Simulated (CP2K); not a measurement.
# PM3 run of C3HN (cyanoacetylene)

What is the vertical singlet–triplet gap of C3HN (cyanoacetylene) at PM3? 

The calculation is run with CP2K 2026.2.

7 further runs of the same task are left out: 3 that didn't finish, 4 set aside as unsound or not needed.

**What was measured.**

From NIST CCCBDB, for the gas: dipole moment 3.72 D.

The results are compared with them further down.

### Step 1. Starting point

The species is C3HN (5 atoms), meant as a singlet with charge 0. As SMILES, `C#CC#N`. The coordinates come from a PBE0-D4/def2-TZVP relaxation.

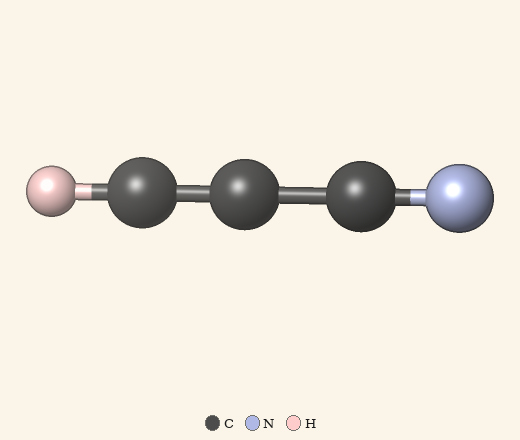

The structure, seen from a chosen angle (carbon dark grey, nitrogen light blue, hydrogen pink).

### Step 2. The energy at PM3

molecule.pdb

```
HETATM    1 C    MOL A   1      -0.138   1.253   0.149  1.00  0.00           C
HETATM    2 C    MOL A   1       0.000   0.069   0.002  1.00  0.00           C
HETATM    3 C    MOL A   1       0.158  -1.281  -0.165  1.00  0.00           C
HETATM    4 N    MOL A   1       0.291  -2.418  -0.306  1.00  0.00           N
HETATM    5 H    MOL A   1      -0.261   2.304   0.278  1.00  0.00           H
END
```

calc.inp

```
&GLOBAL
 PROJECT_NAME calc
 RUN_TYPE ENERGY
 PRINT_LEVEL MEDIUM
&END GLOBAL

&FORCE_EVAL
 METHOD Quickstep
 &DFT
  CHARGE 0
  MULTIPLICITY 1
  &QS
   METHOD PM3
   EPS_DEFAULT 1.0E-10
   &SE
    &COULOMB
     CUTOFF [angstrom] 50
     RC_RANGE [angstrom] 0
    &END COULOMB
    &EXCHANGE
     CUTOFF [angstrom] 50
     RC_RANGE [angstrom] 0
    &END EXCHANGE
   &END SE
  &END QS
  &POISSON
   PERIODIC NONE
   POISSON_SOLVER ANALYTIC
  &END POISSON
  &SCF
   SCF_GUESS ATOMIC
   EPS_SCF 1.0E-07
   MAX_SCF 50
   &OT ON
    MINIMIZER DIIS
    PRECONDITIONER FULL_ALL
   &END OT
   &OUTER_SCF
    EPS_SCF 1.0E-07
    MAX_SCF 10
   &END OUTER_SCF
  &END SCF
  &PRINT
   &MOMENTS
    PERIODIC F
    REFERENCE COM
    MAX_MOMENT 1
   &END MOMENTS
   &MO_CUBES
    NLUMO 5
    NHOMO -1
    WRITE_CUBE F
   &END MO_CUBES
   &HIRSHFELD OFF
   &END HIRSHFELD
  &END PRINT
 &END DFT
 &SUBSYS
  &CELL
   ABC [angstrom] 10.6 14.7 10.6
   PERIODIC NONE
  &END CELL
  &TOPOLOGY
   COORD_FILE_NAME molecule.pdb
   COORD_FILE_FORMAT PDB
   CONN_FILE_FORMAT OFF
   &CENTER_COORDINATES
   &END CENTER_COORDINATES
  &END TOPOLOGY
 &END SUBSYS
&END FORCE_EVAL
```

Command:

```bash
OMP_NUM_THREADS=1 cp2k.psmp -i calc.inp -o calc.out
```

What it wrote:

```text
CP2K| version string:                                       CP2K version 2026.2
 CP2K| Input file name                                                  calc.inp

 GLOBAL| Basis set file name                                           BASIS_SET
 GLOBAL| Potential file name                                           POTENTIAL
 GLOBAL| Coordinate file name                                       molecule.pdb
 GLOBAL| Method name                                                        CP2K
 GLOBAL| Project name                                                       calc
 GLOBAL| Run type                                                         ENERGY
 GLOBAL| FFT library                                                       FFTW3
 GLOBAL| Diagonalization library                                       ScaLAPACK
 GLOBAL| Global print level                                               MEDIUM
 GLOBAL| Total number of message passing processes                             1
 GLOBAL| Number of threads for this process                                    1
 GLOBAL| CPU model name                                                  UNKNOWN

 CELL| Volume [angstrom^3]:                                          1651.692000
 CELL| Vector a [angstrom]:      10.600     0.000     0.000   |a| =    10.600000
 CELL| Vector b [angstrom]:       0.000    14.700     0.000   |b| =    14.700000
 CELL| Vector c [angstrom]:       0.000     0.000    10.600   |c| =    10.600000
 CELL| Angle (b,c), alpha [degree]:                                    90.000000
 CELL| Angle (a,c), beta  [degree]:                                    90.000000
 CELL| Angle (a,b), gamma [degree]:                                    90.000000
 CELL| Numerically orthorhombic:                                             YES
 CELL| Periodicity                                                          NONE

                                   2008 - 2015

 SEMIEMPIRICAL|                             Coulomb Integral cutoff/taper values
 SEMIEMPIRICAL| Cutoff [a.u.]                                             94.486
 SEMIEMPIRICAL| Taper  [a.u.]                                             94.486
 SEMIEMPIRICAL| Range  [a.u.]                                              0.000

 SEMIEMPIRICAL|                            Exchange Integral cutoff/taper values
 SEMIEMPIRICAL| Cutoff [a.u.]                                             94.486
 SEMIEMPIRICAL| Taper  [a.u.]                                             94.486
 SEMIEMPIRICAL| Range  [a.u.]                                              0.000

 ATOMIC KIND INFORMATION

  1. Atomic kind: C                                     Number of atoms:       3

     Orbital Basis Set                                             Carbon_STO-6G

       Number of orbital shell sets:                                           2
       Number of orbital shells:                                               2
       Number of primitive Cartesian functions:                               12
       Number of Cartesian basis functions:                                    4
       Number of spherical basis functions:                                    4
       Norm type:                                                              2

     AE Potential information for                                         Carbon
       Gaussian exponent of the core charge distribution:               3.373250
       Electronic configuration (s p d ...):                       2   2   0   0

  2. Atomic kind: N                                     Number of atoms:       1

     Orbital Basis Set                                           Nitrogen_STO-6G

       Number of orbital shell sets:                                           2
       Number of orbital shells:                                               2
       Number of primitive Cartesian functions:                               12
       Number of Cartesian basis functions:                                    4
       Number of spherical basis functions:                                    4
       Norm type:                                                              2

     AE Potential information for                                       Nitrogen
       Gaussian exponent of the core charge distribution:               3.555556
       Electronic configuration (s p d ...):                       2   3   0   0

  3. Atomic kind: H                                     Number of atoms:       1

     Orbital Basis Set                                           Hydrogen_STO-6G

       Number of orbital shell sets:                                           1
       Number of orbital shells:                                               1
       Number of primitive Cartesian functions:                                6
       Number of Cartesian basis functions:                                    1
       Number of spherical basis functions:                                    1
       Norm type:                                                              2

     AE Potential information for                                       Hydrogen
       Gaussian exponent of the core charge distribution:              12.500000
       Electronic configuration (s p d ...):                       1   0   0   0

 MOLECULE KIND INFORMATION

 All atoms are their own molecule, skipping detailed information

 TOTAL NUMBERS AND MAXIMUM NUMBERS

  Total number of            - Atomic kinds:                                   3
                             - Atoms:                                          5
                             - Shell sets:                                     9
                             - Shells:                                         9
                             - Primitive Cartesian functions:                 54
                             - Cartesian basis functions:                     17
                             - Spherical basis functions:                     17

  Maximum angular momentum of the orbital basis functions:                     1

 MODULE QUICKSTEP: ATOMIC COORDINATES IN ANGSTROM

   Atom Kind Element         X             Y             Z       Z(eff)     Mass
      1    1 C     6      5.147000      8.660000      5.463000   4.0000  12.0107
      2    1 C     6      5.285000      7.476000      5.316000   4.0000  12.0107
      3    1 C     6      5.443000      6.126000      5.149000   4.0000  12.0107
      4    2 N     7      5.576000      4.989000      5.008000   5.0000  14.0067
      5    3 H     1      5.024000      9.711000      5.592000   1.0000   1.0079

 SCF PARAMETERS         Density guess:                                    ATOMIC
                        --------------------------------------------------------
                        max_scf:                                              50
                        max_scf_history:                                       0
                        max_diis:                                              4
                        --------------------------------------------------------
                        eps_scf:                                        1.00E-07
                        eps_scf_history:                                0.00E+00
                        eps_diis:                                       0.00E+00
                        eps_eigval:                                     1.00E-05
                        --------------------------------------------------------
                        level_shift [a.u.]:                             0.000000
                        --------------------------------------------------------
                        Outer loop SCF in use
                        No variables optimised in outer loop
                        eps_scf                                         1.00E-07
                        max_scf                                               10
                        No outer loop optimization
                        step_size                                       5.00E-01

 PW_GRID| Information for grid number                                          1
 PW_GRID| Cutoff [a.u.]                                                      1.0
 PW_GRID| spherical cutoff:                                                   NO
 PW_GRID|   Bounds   1             -4       4                Points:           9
 PW_GRID|   Bounds   2             -7       7                Points:          15
 PW_GRID|   Bounds   3             -4       4                Points:           9
 PW_GRID| Volume element (a.u.^3)   9.174         Volume (a.u.^3)     11146.1702
 PW_GRID| Grid span                                                    FULLSPACE

 POISSON| Solver                                                        ANALYTIC
 POISSON| Periodicity                                                       NONE

 Extrapolation method: initial_guess

 Number of electrons:                                                         18
 Number of occupied orbitals:                                                  9
 Number of molecular orbitals:                                                 9

 Number of orbital functions:                                                 17
 Number of independent orbital functions:                                     17

 SCF WAVEFUNCTION OPTIMIZATION

  ----------------------------------- OT ---------------------------------------
  Minimizer      : DIIS                : direct inversion
                                         in the iterative subspace
                                         using   7 DIIS vectors
                                         safer DIIS on
  Preconditioner : FULL_ALL            : diagonalization, state selective
  Precond_solver : DEFAULT
  stepsize       :    0.15000000                  energy_gap     :    0.08000000
  eps_taylor     :   0.10000E-15                  max_taylor     :             4
  ----------------------------------- OT ---------------------------------------

  Step     Update method      Time    Convergence         Total energy    Change
  ------------------------------------------------------------------------------
     1 OT DIIS     0.15E+00    0.0     0.53272209       -15.7345380737 -1.57E+01
     2 OT DIIS     0.15E+00    0.0     0.37202755       -16.3718274967 -6.37E-01
     3 OT DIIS     0.15E+00    0.0     0.28097173       -17.1714336966 -8.00E-01
     4 OT DIIS     0.15E+00    0.0     0.30943930       -18.5074660614 -1.34E+00
     5 OT DIIS     0.15E+00    0.0     0.22080323       -18.8441925764 -3.37E-01
     6 OT DIIS     0.15E+00    0.0     0.40280754       -18.6237419200  2.20E-01
     7 OT DIIS     0.15E+00    0.0     0.44564615       -18.4447753102  1.79E-01
     8 OT DIIS     0.15E+00    0.0     0.40347245       -18.6863575134 -2.42E-01
     9 OT DIIS     0.15E+00    0.0     0.18912675       -19.0799990359 -3.94E-01
    10 OT DIIS     0.15E+00    0.0     0.16978696       -19.1510619261 -7.11E-02
    11 OT DIIS     0.15E+00    0.0     0.07732224       -19.2374283311 -8.64E-02
    12 OT DIIS     0.15E+00    0.0     0.08985813       -19.2205513225  1.69E-02
    13 OT DIIS     0.15E+00    0.0     0.06821426       -19.2895699837 -6.90E-02
    14 OT DIIS     0.15E+00    0.0     0.05586220       -19.2964846524 -6.91E-03
    15 OT DIIS     0.15E+00    0.0     0.03813501       -19.3465819161 -5.01E-02
    16 OT DIIS     0.15E+00    0.0     0.04950341       -19.3403812493  6.20E-03
[... 26 lines of this table left out ...]
    43 OT DIIS     0.15E+00    0.0     0.01021204       -19.4614533482 -1.26E-03
    44 OT DIIS     0.15E+00    0.0     0.00419692       -19.4613513419  1.02E-04
    45 OT DIIS     0.15E+00    0.0     0.00674225       -19.4617723277 -4.21E-04
    46 OT DIIS     0.15E+00    0.0     0.00967667       -19.4620994555 -3.27E-04
    47 OT DIIS     0.15E+00    0.0     0.00786190       -19.4619369646  1.62E-04
    48 OT DIIS     0.15E+00    0.0     0.00330564       -19.4625962351 -6.59E-04
    49 OT DIIS     0.15E+00    0.0     0.00592162       -19.4630887440 -4.93E-04
    50 OT DIIS     0.15E+00    0.0     0.00194835       -19.4634601893 -3.71E-04

  Leaving inner SCF loop after reaching    50 steps.

  Core-core repulsion energy [eV]:                            806.16577103568102
  Core Hamiltonian energy [eV]:                              -820.82217826886779
  Two-electron integral energy [eV]:                        -1029.94255831097644
  Electronic energy [eV]:                                   -1335.79345742435589

  Total energy [eV]:                                         -529.62768638867510

  Atomic reference energy [eV]:                               533.76782082990110
  Heat of formation [kcal/mol]:                                95.47377587675381

  outer SCF iter =    1 RMS gradient =   0.19E-02 energy =        -19.4634601893

  ----------------------------------- OT ---------------------------------------
  Minimizer      : DIIS                : direct inversion
                                         in the iterative subspace
                                         using   7 DIIS vectors
                                         safer DIIS on
  Preconditioner : FULL_ALL            : diagonalization, state selective
  Precond_solver : DEFAULT
  stepsize       :    0.15000000                  energy_gap     :    0.08000000
  eps_taylor     :   0.10000E-15                  max_taylor     :             4
  ----------------------------------- OT ---------------------------------------

  Step     Update method      Time    Convergence         Total energy    Change
  ------------------------------------------------------------------------------
     1 OT DIIS     0.15E+00    0.0     0.01813623       -19.4636740379 -2.14E-04
     2 OT DIIS     0.15E+00    0.0     0.01165119       -19.4698543621 -6.18E-03
     3 OT DIIS     0.15E+00    0.0     0.00261870       -19.4743319039 -4.48E-03
     4 OT DIIS     0.15E+00    0.0     0.00051065       -19.4745774443 -2.46E-04
     5 OT DIIS     0.15E+00    0.0     0.00023243       -19.4745857365 -8.29E-06
     6 OT DIIS     0.15E+00    0.0     0.00005931       -19.4745875566 -1.82E-06
     7 OT DIIS     0.15E+00    0.0     0.00001368       -19.4745876842 -1.28E-07
     8 OT DIIS     0.15E+00    0.0     0.00000432       -19.4745876906 -6.35E-09
     9 OT DIIS     0.15E+00    0.0     0.00000155       -19.4745876911 -5.70E-10
    10 OT DIIS     0.15E+00    0.0     0.00000051       -19.4745876912 -6.80E-11
    11 OT DIIS     0.15E+00    0.0     0.00000024       -19.4745876912 -7.06E-12
    12 OT DIIS     0.15E+00    0.0     0.00000009       -19.4745876912 -1.72E-12

  *** SCF run converged in    12 steps ***

  Core-core repulsion energy [eV]:                            806.16577103568102
  Core Hamiltonian energy [eV]:                              -821.29734142250186
  Two-electron integral energy [eV]:                        -1029.59782145351824
  Electronic energy [eV]:                                   -1336.09625214926109

  Total energy [eV]:                                         -529.93048111358007

  Atomic reference energy [eV]:                               533.76782082990110
  Heat of formation [kcal/mol]:                                88.49116308660531

  outer SCF iter =    2 RMS gradient =   0.85E-07 energy =        -19.4745876912
  outer SCF loop converged in   2 iterations or   62 steps

 POPULATION ANALYSIS

  # Atom   Element   Kind        Atomic population                    Net charge
       1      C         1                 4.075249                     -0.075249
       2      C         1                 4.082538                     -0.082538
       3      C         1                 4.000143                     -0.000143
       4      N         2                 5.042801                     -0.042801
       5      H         3                 0.799268                      0.200732
 # Total charge                          18.000000                     -0.000000

 SE_DIPOLE| Dipole type                                             non-periodic
 SE_DIPOLE| Moment [a.u.]           0.15130760      -1.29376013      -0.15989877
 SE_DIPOLE| Moment [Debye]          0.38458553      -3.28840994      -0.40642209
 SE_DIPOLE| Derivative [a.u.]       0.00000000       0.00000000       0.00000000

 *** WARNING in qs_scf_post_se.F:140 :: Printing of MO cube files not ***
 *** implemented for Semi-Empirical method.                           ***

 ENERGY| Total FORCE_EVAL ( QS ) energy [hartree]            -19.474587691206263

 MEMORY| Estimated peak process memory [MiB]                                 138

 -------------------------------------------------------------------------------
 ----                             MULTIGRID INFO                            ----
 -------------------------------------------------------------------------------
 total grid count     :           930              cutoff [a.u.]            1.00

 -------------------------------------------------------------------------------
 -                                                                             -
 -                                T I M I N G                                  -
 -                                                                             -
 -------------------------------------------------------------------------------
 SUBROUTINE                       CALLS  ASD         SELF TIME        TOTAL TIME
                                MAXIMUM       AVERAGE  MAXIMUM  AVERAGE  MAXIMUM
 CP2K                                 1  1.0    0.003    0.003    0.514    0.514
 qs_energies                          1  2.0    0.000    0.000    0.506    0.506
 scf_env_do_scf                       1  3.0    0.000    0.000    0.504    0.504
 scf_env_do_scf_inner_loop           62  4.0    0.004    0.004    0.494    0.494
 qs_scf_new_mos                      62  5.0    0.000    0.000    0.454    0.454
 qs_scf_loop_do_ot                   62  6.0    0.000    0.000    0.453    0.453
 ot_scf_mini                         62  7.0    0.001    0.001    0.434    0.434
 dbcsr_multiply_generic            1447 10.3    0.024    0.024    0.391    0.391
 ot_mini                             62  8.0    0.000    0.000    0.304    0.304
 qs_ot_get_derivative                62  9.0    0.000    0.000    0.242    0.242
 make_m2s                          2894 11.3    0.011    0.011    0.160    0.160
 qs_ot_get_derivative_diag           49 10.0    0.001    0.001    0.138    0.138
 multiply_cannon                   1447 11.3    0.070    0.070    0.112    0.112
 qs_ot_get_p                         64  7.9    0.000    0.000    0.096    0.096
 make_images                       2894 12.3    0.031    0.031    0.085    0.085
 -------------------------------------------------------------------------------

 -------------------------------------------------------------------------------
```

Run time: 0.77 s. Hardware: 1 thread of Arm Neoverse V1, shared host.

(Part 1 of 2 ends here.)
